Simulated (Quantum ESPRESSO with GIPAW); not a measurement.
# ¹³C MAS NMR of Mg₂C₃ from first principles

Mg₂C₃ in the monoclinic space group C2/m. Shieldings were computed by the GIPAW method with PBE in Quantum ESPRESSO, after the atoms had been relaxed in the given cell. Shifts (zero: tetramethylsilane) follow from the shieldings by a line fitted to 5 measured values of other solids, which scatter about it by 1.3 ppm. The spectrum is drawn from the tensors for spinning at 10 kHz in 11.7 T, with lines 1.2 ppm wide; couplings between nuclei are left out.

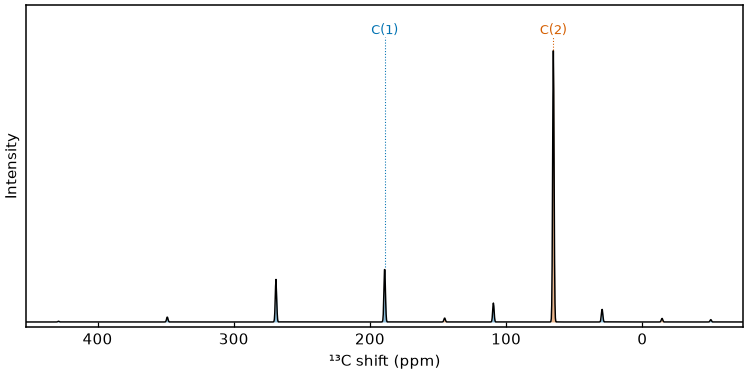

| site | neighbours | atoms in the computed cell | shift (ppm) |
| --- | --- | --- | --- |
| C(1) | two C at 1.33 Å | 1 | 189.2 |
| C(2) | one C at 1.33 Å | 2 | 65.3 |

A line together with its sidebands counts the atoms of its site, here 1 : 2 from left to right. C(2) is the most shielded site and therefore stands farthest to the right. The lines at multiples of 79.8 ppm to either side of a main line are spinning sidebands; faster spinning would move them out and weaken them.

Wall times in the study that this comes from, which may hold more runs than are used here (PBE, Mg2C3, 5 atoms, k-mesh 8×8×6, cutoff 65 Ry), all on 4 MPI ranks of Arm Neoverse V1, shared host:

| program | run | wall time |
| --- | --- | --- |
| Quantum ESPRESSO's pw.x | SCF | 40 s |
| Quantum ESPRESSO's gipaw.x | NMR shieldings | 17 min |

Each time is that of one step. Some steps read the files of earlier runs, which need not all be listed here.

[This study's Quantum ESPRESSO runs used a patched development version (8.0dev).]
